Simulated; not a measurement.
# Single-point calculation of Sr$_{2}$Mg

Sr$_{2}$Mg (P1, 6 atoms in the cell), computed with DFT r2SCAN, scalar-relativistic, plane waves, PAW, no spin polarisation.

The structure derives from a Materials Project entry. Figures and captions count atoms from 1; the log counts them from 0 in places.

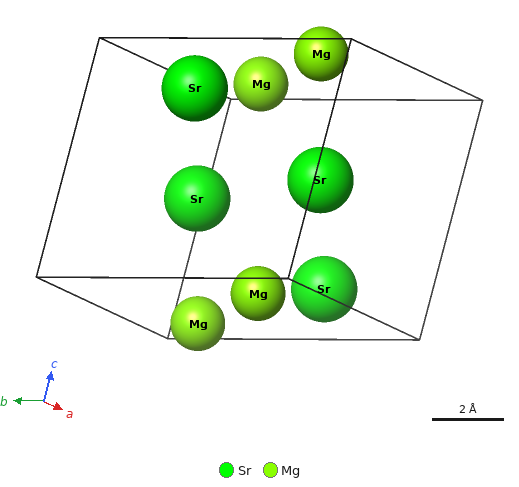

**Figure 1.** The input geometry (spheres-only view of the cell of the calculation, seen at an oblique angle). An atom can appear more than once, as a periodic image.

### Input
```yaml
crystal:
  lattice:
    - [-4.34644003, 4.34644003, 3.55450283]
    - [4.34644003, -4.34644003, 3.55450283]
    - [4.34644003, 4.34644003, -3.55450283]
  atoms:
    - { symbol: Sr, position: [0.66619421, 0.83380579, 0.5] }
    - { symbol: Sr, position: [0.3356278959, 0.171182254, 0.4959303784] }
    - { symbol: Sr, position: [0.16619421, 0.66619421, 0.83238842] }
    - { symbol: Sr, position: [0.83380579, 0.33380579, 0.16761158] }
    - { symbol: Mg, position: [0.25, 0.25, 0.0] }
    - { symbol: Mg, position: [0.75, 0.75, 0.0] }
basis:
  ecutwfc: 500
  fft_grid_basis: typed
kpoints:
  mp_grid: { grid: [6, 6, 6] }
hamiltonian:
  xc: r2scan
  pseudopotentials: { kind: paw }
scf:
  occupations: { method: gaussian, width: 0.05 }
output:
  forces: true
  stress: true
  eigenvalues: true
  bader: true
  write_density: true
  volumetric_format: npy
```

Run on 2 threads of Arm Neoverse N1, 98 GiB of memory available, shared host.

Launched with:
```bash
dft run input.yaml --threads 2 --pin off --max-ram 4096MiB --backend cpu --events-out ev --progress --plain --runs-dir out
```

### Output
```
Engine: dft, aarch64-unknown-linux-gnu
Pseudopotentials: kind: paw
Pseudopotential: Sr, paw, valence charge 10, recommended cutoff 500 eV (meta_gga), Sr.paw
Pseudopotential: Mg, paw, valence charge 10, recommended cutoff 500 eV (meta_gga), Mg.paw
Functional definition: r2SCAN
  parameter k0 = 0.174
  parameter k1 = 0.065
  parameter a1 = 4.9479
  exchange = r2scan_x(k0 = k0, k1 = k1, a1 = a1)
  correlation = r2scan_c
Crystal: 6 atoms, lattice volume = 268.600 Å³
Basis set: ecut = 500 eV, 6805 PW (Γ), exchange–correlation on 216×216×216 points (64 copies of the dense FFT grid, shifted against one another)
Bands: 36, of which v1, the nominal top of the filled ones, is band 30 counted from 1 (29 counted from 0)
Symmetry: 1 space group operations
Space group: P1 (ITA 1), of the structure as read, at distance tolerance 6.5e-5 Å
k-points: 112 of 216 (time reversal used)
Non-local potential: Sr, projectors of the file, l = 0: 3, l = 1: 2, l = 2: 2
Non-local potential: Mg, projectors of the file, l = 0: 3, l = 1: 2, l = 2: 1
PAW form: soft (Blöchl's): semilocal exchange-correlation on the pseudo side does not see the compensation charge
PAW frozen core: Sr, regenerated for the run's functional (the file was generated under x = pbe(κ = 0.804, μ = 0.2195149727645171), c = pbe(β = 0.06672455060314922))
PAW frozen core: Mg, regenerated for the run's functional (the file was generated under x = pbe(κ = 0.804, μ = 0.2195149727645171), c = pbe(β = 0.06672455060314922))
PAW one-centre angular grid: Sr, 302 points (default); XC on 160 Gauss nodes
PAW one-centre angular grid: Mg, 302 points (default); XC on 224 Gauss nodes
Initial density: superposition of atomic densities (neutral atoms: chi_scale 0, normalization atom), corrected by the library's trained network
Initial wavefunctions: pseudopotential atomic-orbital guess
Functional: x = r2scan, c = r2scan; τ floored in thin density (d = 2e-4 eV/Å³)
SCF iter   1: F=—  HF=-18073.278056 eV  |F-HF|=—  |Δ(HF+E_count)|=         —  Δρ=4.13e-3  dr2=1.02e-1  dr2_τ=1.08e-2  ethr=1.77e-3  ⟨swp⟩=12.3  Hψ=22097  notcnv=0
preconditioner: auto → Kerker (q_TF=auto, 2.125 Å⁻¹)  [metal: Δε(μ)=0.024 eV  Ē_g=2.499 eV  σ=0.050 eV  W_gap=0.26  n_scr=46 (ndim 8)  ℏωp=7.8 eV  f_vac=0.000  D(μ)=6.62/eV (n_scr^D=46)]
SCF iter   2: F=—  HF=-18073.378452 eV  |F-HF|=—  |Δ(HF+E_count)|=   1.00e-1  Δρ=2.34e-3  dr2=4.60e-2  dr2_τ=5.23e-4  ethr=1.70e-4  ⟨swp⟩=2.3  Hψ=7947  notcnv=0  defer=110
SCF iter   3: F=—  HF=-18073.374799 eV  |F-HF|=—  |Δ(HF+E_count)|=   3.65e-3  Δρ=5.65e-4  dr2=2.19e-3  dr2_τ=1.04e-4  ethr=7.66e-5  ⟨swp⟩=3.3  Hψ=5830  notcnv=0  defer=111
SCF iter   4: F=—  HF=-18073.375582 eV  |F-HF|=—  |Δ(HF+E_count)|=   7.83e-4  Δρ=2.27e-4  dr2=2.44e-4  dr2_τ=5.11e-6  ethr=3.65e-6  ⟨swp⟩=2.2  Hψ=6163  notcnv=0  defer=110
SCF iter   5: F=—  HF=-18073.375657 eV  |F-HF|=—  |Δ(HF+E_count)|=   7.48e-5  Δρ=6.09e-5  dr2=1.94e-5  dr2_τ=6.70e-7  ethr=4.07e-7  ⟨swp⟩=2.0  Hψ=5936  notcnv=0  defer=110
SCF iter   6: F=—  HF=-18073.375584 eV  |F-HF|=—  |Δ(HF+E_count)|=   7.35e-5  Δρ=1.73e-5  dr2=1.55e-6  dr2_τ=3.55e-7  ethr=3.24e-8  ⟨swp⟩=2.0  Hψ=6401  notcnv=0  defer=110
SCF iter   7: F=—  HF=-18073.375584 eV  |F-HF|=—  |Δ(HF+E_count)|=   6.12e-7  Δρ=5.50e-6  dr2=1.94e-7  dr2_τ=3.92e-9  ethr=2.59e-9  ⟨swp⟩=2.1  Hψ=6089  notcnv=0  defer=110
SCF iter   8: F=-18073.375584 eV  HF=-18073.375584 eV  |F-HF|=7.00e-9  |Δ(HF+E_count)|=   6.78e-8  Δρ=1.60e-6  dr2=2.17e-8  dr2_τ=1.83e-9  ethr=1.67e-10  ⟨swp⟩=10.9  Hψ=20366  notcnv=0
SCF 1 converged in 8 iterations: F = -18073.375584 eV  dr2 = 2.17e-8
  greatest PAW one-centre occupation: 1.000 electrons in one spin orbital (limit 2), on the Mg atom at site 4 (counted from 0), in its partial waves of l = 0
```

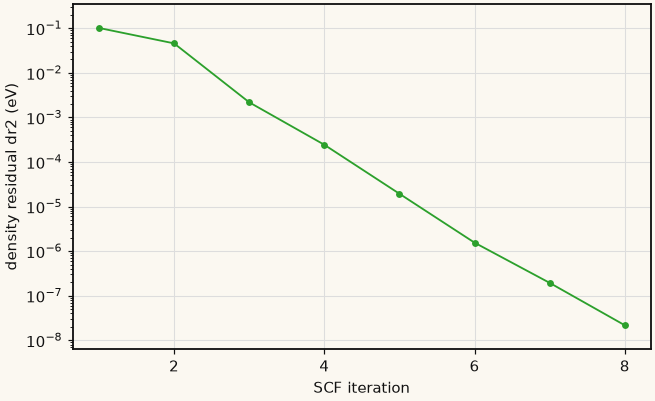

**Figure 2.** Convergence of the self-consistent field: density residual dr2 against the SCF iteration. The residual falls at every step.

```
SCF converged after 8 iterations
Free energy (F): -18073.375584 eV
Harris-Foulkes:  -18073.375584 eV  (|F-HF|=7.00e-9)
Internal energy: -18073.366657 eV  (E = F + TS)
E sigma→0 (E₀):  -18073.371121 eV
Entropy (-TS):   -0.008927 eV (-1.488 meV/atom)
Fermi energy:    5.039659 eV
--- Per-component energies (eV) ---
  E_band       = -1325.718395
  E_kinetic    = 1116.645622
  E_local      = -6715.141274  (includes V_loc(G=0)·N_el)
  E_nonlocal   = 1000.299420
  E_hartree    = 2128.826686
  E_xc         = -696.908498
  E_vxc        = -772.950166  (∫ρ·V_xc dr)
  E_paw        = -11455.832059  (= ΣΔE_a)
  E_vpaw       = -254.488093  (= ΣTr[D̂ρ^β])
  E_aug_tail   = -0.000005  (compensation charges beyond the density's cutoff)
  E_vtau       = 42.266694  (kinetic-family band-sum trace: ∫τ·v_τ [+ j·A + Jᵃ·Aᵃ] dr)
  E_ewald      = -3450.619987
  E_core_change = -0.636562  (= ΣΔE_core)
  E_smearing   = -0.008927  (= −TS)
  E_closure    = 0.000000  (closes the sum)
  Σ components = -18073.375584   (vs F -18073.375584, Δ=0.00e0)
--- Forces (eV/Å), atoms counted from 1 ---
  atom   1  Sr    -0.01456557     0.01422983     0.03152320
  atom   2  Sr     0.03881183     0.02928954    -0.07755682
  atom   3  Sr     0.02816844     0.02347316     0.00980641
  atom   4  Sr    -0.03020937    -0.03720118     0.01057900
  atom   5  Mg    -0.02014708    -0.02459125     0.02488035
  atom   6  Mg    -0.00206005    -0.00520049     0.00076753
  max |Σ_I F_I| component: 1.80e-6 eV/Å
--- Stress (GPa, compression-positive) ---
        0.098583       0.013973       0.020785
        0.013973       0.130359      -0.023276
        0.020785      -0.023276       0.233237
  P = ⅓ Tr σ = 0.1541 GPa (1.541 kbar)
--- Band table (eV; the first three rows and the last of 112) ---
  k-point 0: bands = ["-73.9829", "-73.9825", "-39.0843", "-39.0842", "-39.0838", "-39.0836", "-39.0773", "-39.0724", "-32.7592", "-32.7504", "-32.7437", "-32.7392", "-14.2143", "-14.1907", "-14.1721", "-14.1690", "-14.1244", "-14.1239", "-14.0908", "-14.0752", "-14.0615", "-14.0601", "-14.0491", "-14.0397", "0.3007", "3.4959", "3.9557", "4.6136", "4.6163", "4.6957", "5.1786", "5.3090", "5.4288", "5.4339", "5.4957", "5.5105"]
  k-point 1: bands = ["-73.9829", "-73.9825", "-39.0843", "-39.0842", "-39.0838", "-39.0836", "-39.0773", "-39.0724", "-32.7583", "-32.7506", "-32.7444", "-32.7392", "-14.2082", "-14.1949", "-14.1767", "-14.1693", "-14.1224", "-14.1170", "-14.0843", "-14.0724", "-14.0706", "-14.0660", "-14.0483", "-14.0415", "0.4272", "3.4462", "3.5076", "4.4674", "4.6552", "4.7231", "5.0950", "5.3678", "5.4797", "5.6255", "5.6418", "5.6681"]
  k-point 2: bands = ["-73.9829", "-73.9825", "-39.0843", "-39.0842", "-39.0838", "-39.0836", "-39.0773", "-39.0724", "-32.7560", "-32.7512", "-32.7461", "-32.7392", "-14.2019", "-14.1900", "-14.1847", "-14.1694", "-14.1163", "-14.1147", "-14.0857", "-14.0795", "-14.0705", "-14.0634", "-14.0498", "-14.0470", "0.7658", "2.6424", "3.5293", "4.2415", "4.7754", "4.8936", "5.0186", "5.1905", "5.5332", "5.5927", "5.8536", "6.0005"]
  k-point 111: bands = ["-73.9829", "-73.9825", "-39.0843", "-39.0842", "-39.0838", "-39.0836", "-39.0773", "-39.0724", "-32.7531", "-32.7486", "-32.7477", "-32.7431", "-14.2163", "-14.2112", "-14.1447", "-14.1403", "-14.1298", "-14.1263", "-14.1210", "-14.0663", "-14.0632", "-14.0591", "-14.0537", "-14.0431", "1.6104", "2.9713", "2.9769", "3.3716", "3.6070", "3.7559", "5.5158", "5.5231", "6.0200", "6.1591", "6.6478", "6.9092"]
--- Bader charges: 6 sites ---
  site symbol  charge [e]  shift [e]
     0     Sr      0.9250     0.0000
     1     Sr      0.9381     0.0000
     2     Sr      0.9348     0.0000
     3     Sr      0.8943     0.0000
     4     Mg     -1.8501     0.0000
     5     Mg     -1.8421     0.0000
  estimated error of the sums over rays = 6.1e-4 e
```

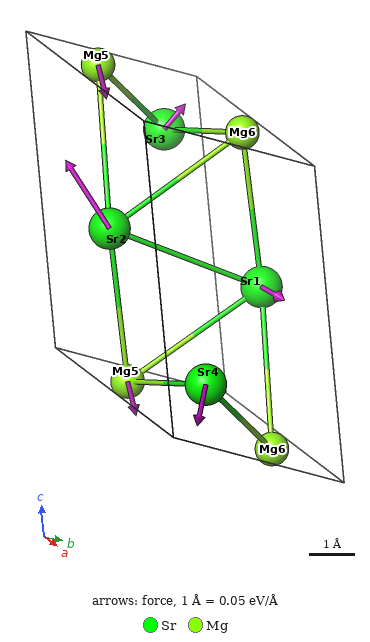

**Figure 3.** Forces on the atoms as pink arrows (ball-and-stick view of the cell of the calculation, seen slightly off an axis; atoms are numbered from 1 in the order of the input); the smallest are left out. The largest act on Sr2 (0.09 eV/Å); Sr4 (0.05 eV/Å); Mg5 (0.04 eV/Å); Sr1, Sr3 (0.04 eV/Å). The geometry is not a stationary point of this energy.

### Results in brief

```json
{"quantity": "outcome", "value": "converged"}
{"quantity": "space group (tolerance 0.01 Å)", "value": "P1 (1)"}
{"quantity": "electrons treated", "value": "60"}
{"quantity": "free energy", "value": "−18073.3756 eV"}
{"quantity": "Fermi energy", "value": "5.040 eV"}
{"quantity": "gap on the k-point mesh", "value": "none (metallic)"}
{"quantity": "pressure", "value": "0.15 GPa"}
{"quantity": "largest force (length of the vector)", "value": "0.092 eV/Å"}
{"quantity": "wall time", "value": "3.9 min (CPU time 7.7 min)"}
{"quantity": "peak memory", "value": "1.5 GiB"}
```
